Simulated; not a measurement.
# ClH4NO2Zr: inputs that go wrong

Aim: try 3 inputs for ClH4NO2Zr as typed, read how each ends, and find what has to change.

Program: an electronic-structure code, Gaussian basis. Level of theory: the settings change from run to run. These are calculated values, not measurements.

1 further run of the same task is left out (for a known fault of the program). Runs told in other sessions of the task aren't counted.

**1. The geometry**

The geometry comes from an earlier relaxation with PBE0-D4 in a triple-zeta def2 set; it is a stationary point, not always the lowest conformer. Zr takes a core potential in def2 sets; no spin-orbit term is included.

SMILES `[NH2][Zr]([OH])([OH])[Cl]`, 9 atoms, charge 0, spin multiplicity 1.

Atoms are counted from 1 here; the program's logs count them from 0.

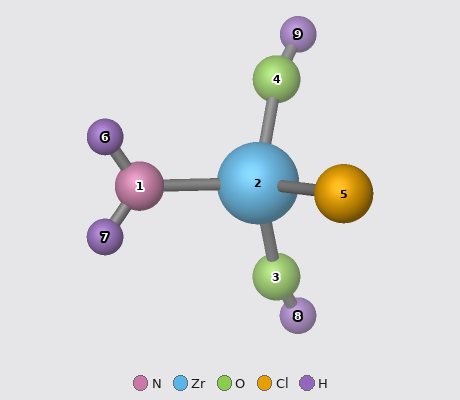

The geometry (nitrogen pink, zirconium blue, oxygen green, chlorine amber, hydrogen purple); atoms are numbered from 1 in the order of the file.

**2. Try 1**

in.yaml reads:

```yaml
crystal:
  periodic: [false, false, false]
  atoms:
    - {symbol: N, position_ang: [1.350941, 1.104573, 0.195940]}
    - {symbol: Zr, position_ang: [-0.255053, -0.038110, -0.216743]}
    - {symbol: O, position_ang: [0.488382, -1.871056, -0.644358]}
    - {symbol: O, position_ang: [-1.544567, -0.066447, 1.155714]}
    - {symbol: Cl, position_ang: [-1.362317, 0.841325, -2.295810]}
    - {symbol: H, position_ang: [1.311102, 2.057771, 0.913272]}
    - {symbol: H, position_ang: [2.141695, 0.992102, -0.171215]}
    - {symbol: H, position_ang: [0.437326, -2.804563, -1.045051]}
    - {symbol: H, position_ang: [-2.376900, -0.186482, 1.754078]}
basis:
  gaussian: {orbitals: def2-mTZVPP, fitting: {mean_field: cc-pVTZ-jkfit}}
total_charge: -1
magnetization: {spin_polarized: true, initial_magnetization: 1}
hamiltonian: {xc: {name: PBE0-DH}}
output: {forces: true}
```

The run is started by

```
$ dft run in.yaml --threads 4 --pin off --events-out ev --progress --plain --max-ram 10444MiB
```

Log:

```text
Functional definition: PBE0-DH
  name "PBE0-DH"
  cite "Brémond & Adamo, J. Chem. Phys. 135, 024106 (2011) doi:10.1063/1.3604569"
  cite "Perdew, Burke & Ernzerhof, Phys. Rev. Lett. 77, 3865 (1996) doi:10.1103/PhysRevLett.77.3865"
  parameter a = 1/2
  parameter c = 1/8
  exchange = (1 - a)*pbe_x + a*exact_x
  correlation = (1 - c)*pbe_c + c*(mp2_os + mp2_ss)
Error: <dir> the basis set cc-pVTZ-JKFIT has no functions for Zr
```

Wall time 0.05 s (4 threads of Intel Xeon 6975P-C, shared host).

**Diagnosis.** Refused before any calculation. The fitting set named has no entry for an element of this molecule. Cure: leave the fitting key out, or name a set that covers all elements and suits the basis. The input also asks for charge -1 and multiplicity 2, not those of the species named; set them back first. Its coordinates are also moved off the relaxed structure.

**3. Try 2**

in.yaml reads:

```yaml
crystal:
  periodic: [false, false, false]
  atoms:
    - {symbol: N, position_ang: [0.870000, 0.659084, 0.195112]}
    - {symbol: Zr, position_ang: [-0.218677, -0.050935, -0.162053]}
    - {symbol: O, position_ang: [0.241487, -1.080433, -0.473622]}
    - {symbol: O, position_ang: [-0.957143, -0.001891, 0.803782]}
    - {symbol: Cl, position_ang: [-0.796069, 0.562627, -1.571275]}
    - {symbol: H, position_ang: [0.832210, 1.322244, 0.634326]}
    - {symbol: H, position_ang: [1.540802, 0.684939, -0.013364]}
    - {symbol: H, position_ang: [0.313828, -1.636307, -0.517276]}
    - {symbol: H, position_ang: [-1.394390, -0.116385, 1.043650]}
basis:
  gaussian: {orbitals: STO-3G}
total_charge: -1
magnetization: {spin_polarized: true, initial_magnetization: 1}
hamiltonian: {xc: {name: wB97}}
accuracy: high
```

The command is unchanged.

Log:

```text
Functional definition: wB97
  name "wB97"
  cite "Chai & Head-Gordon, J. Chem. Phys. 128, 084106 (2008) doi:10.1063/1.2834918"
  cite "Becke, J. Chem. Phys. 107, 8554 (1997) doi:10.1063/1.475007"
  parameter omega = 0.4/bohr
  parameter cx1 = 1.13116
  parameter cx2 = -2.74915
  parameter cx3 = 12.0900
  parameter cx4 = -5.71642
  parameter css1 = -2.55352
  parameter css2 = 11.8926
  parameter css3 = -26.9452
  parameter css4 = 17.0927
  parameter cos1 = 3.99051
  parameter cos2 = -17.0066
  parameter cos3 = 1.07292
  parameter cos4 = 8.88211
  # The coefficients of nought are those of the uniform gas.
  exchange = spin_sum(e_x_unif_sr(omega)*poly(b97_u_x, 1, cx1, cx2, cx3, cx4)) + exact_x_lr(omega)
  correlation = spin_sum(e_c_pw_same_spin*poly(b97_u_same, 1, css1, css2, css3, css4))
      + integral(e_c_pw_opposite_spin*poly(b97_u_opposite, 1, cos1, cos2, cos3, cos4))
1316 factors; integrals over basis functions are off by at most 4.2e-9 eV
323 factors; integrals over basis functions are off by at most 1.3e-9 eV
mean field evaluation 1: about -113185.6361 eV, gradient 1.2e1 eV
mean field evaluation 2: about -113186.5373 eV, gradient 5.5e0 eV
mean field evaluation 4: about -113186.7289 eV, gradient 5.5e-1 eV
mean field evaluation 8: about -113186.6930 eV, gradient 5.1e-2 eV
mean field evaluation 16: about -113186.6931 eV, gradient 7.7e-5 eV
mean field -113186.69310237 eV, -4159.5342508158 hartree, gradient 6.2e-8 eV, S^2 0.752608; 0 other end points of the search recorded, 0 dependent functions left out
reference -113186.69310195 eV, -4159.5342508004 hartree; 43, 42 occupied and 12, 13 virtual orbitals, 1316 factors
Total energy: -113186.69310195 eV, -4159.5342508004 hartree
```

Wall time 8 s (4 threads of Intel Xeon 6975P-C, shared host); peak memory 0.95 GiB.

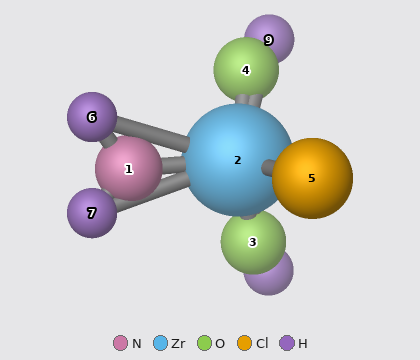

The geometry of this input.

**Diagnosis.** It ended without an error, which proves nothing about the input. The geometry is squeezed well below its size. The shortest distance is 0.51 Å (O4–H9), against 0.95 Å in the relaxed molecule. It also asks for charge -1 and multiplicity 2, another species or state than the molecule above. Its energy is no property of the relaxed molecule. To mend it, use the relaxed coordinates, and set charge and spin to those of the species named.

**4. Try 3**

in.yaml reads:

```yaml
crystal:
  periodic: [false, false, false]
  atoms:
    - {symbol: N, position_ang: [2.348661, 2.075813, 0.526726]}
    - {symbol: Zr, position_ang: [-0.590342, -0.137505, -0.510393]}
    - {symbol: O, position_ang: [0.760574, -3.402873, -1.278593]}
    - {symbol: O, position_ang: [-3.014564, -0.005105, 2.169897]}
    - {symbol: Cl, position_ang: [-2.507255, 1.518873, -4.241829]}
    - {symbol: H, position_ang: [2.246642, 3.569542, 1.712432]}
    - {symbol: H, position_ang: [4.159564, 1.849069, -0.036078]}
    - {symbol: H, position_ang: [0.988414, -5.153621, -1.629185]}
    - {symbol: H, position_ang: [-4.391695, -0.314193, 3.287023]}
basis:
  gaussian: {orbitals: def2-TZVPP}
magnetization: {spin_polarized: true, initial_magnetization: 0}
hamiltonian: {xc: {name: B3LYP}}
output: {forces: true}
```

Same command.

Log:

```text
Functional definition: B3LYP
  name "B3LYP"
  cite "Stephens, Devlin, Chabalowski & Frisch, J. Phys. Chem. 98, 11623 (1994) doi:10.1021/j100096a001"
  cite "Becke, Phys. Rev. A 38, 3098 (1988) doi:10.1103/PhysRevA.38.3098"
  cite "Lee, Yang & Parr, Phys. Rev. B 37, 785 (1988) doi:10.1103/PhysRevB.37.785"
  cite "Vosko, Wilk & Nusair, Can. J. Phys. 58, 1200 (1980) doi:10.1139/p80-159"
  parameter a0 = 0.2
  parameter ax = 0.72
  parameter ac = 0.81
  exchange = (1 - a0 - ax)*slater_x + ax*b88_x + a0*exact_x
  correlation = (1 - ac)*vwn_rpa_c + ac*lyp_c
1352 factors; their error is unknown
mean field evaluation 1: about -19364.3849 eV, gradient 9.8e1 eV
mean field evaluation 2: about -18178.8266 eV, gradient 3.4e2 eV
mean field evaluation 4: about -19181.7606 eV, gradient 1.0e2 eV
mean field evaluation 8: about -19425.9168 eV, gradient 3.3e0 eV
mean field evaluation 16: about -19431.0825 eV, gradient 1.2e0 eV
mean field evaluation 32: about -19431.2567 eV, gradient 5.4e-4 eV
mean field evaluation 64: about -19417.0882 eV, gradient 2.9e1 eV
mean field evaluation 96: about -19415.1289 eV, gradient 3.4e1 eV
mean field evaluation 128: about -19407.0910 eV, gradient 3.1e1 eV
mean field evaluation 160: about -19408.5705 eV, gradient 3.3e1 eV
mean field evaluation 192: about -19415.0085 eV, gradient 3.3e1 eV
mean field evaluation 224: about -19408.8065 eV, gradient 3.4e1 eV
mean field evaluation 256: about -19412.3759 eV, gradient 2.9e1 eV
mean field evaluation 288: about -19392.7162 eV, gradient 6.2e1 eV
mean field evaluation 320: about -19418.2679 eV, gradient 2.7e1 eV
mean field evaluation 352: about -19430.6503 eV, gradient 6.5e-1 eV
Error: SIGTERM received: run cancelled behind 355 evaluations of the mean field
```

It took 91 s on 4 threads of Intel Xeon 6975P-C, shared host.

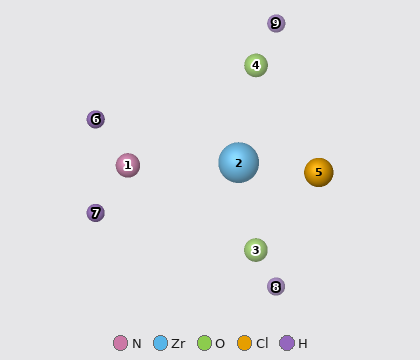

The geometry of this input.

What is wrong: Time ran out. The coordinates are in bohr but typed as ångström. The shortest distance is 1.80 Å (O3–H8), against 0.95 Å in the relaxed molecule. To mend it, take the coordinates from the file in ångström.

**5. Summary**

| try | level | ended | cause | time |
| --- | --- | --- | --- | --- |
| 1 | PBE0-DH/def2-mTZVPP | refused | the fitting set named has no entry for an element of this molecule | 0.05 s |
| 2 | wB97/STO-3G | converged | the geometry is squeezed well below its size | 8 s |
| 3 | B3LYP/def2-TZVPP | timeout | the coordinates are in bohr but typed as ångström | 91 s |

In words: 1 refused, 1 converged, 1 timeout. A refusal costs next to no computing time. The dangerous case is the input that converges on a wrong geometry, charge, spin, basis or grid: often only a look at the input shows it.
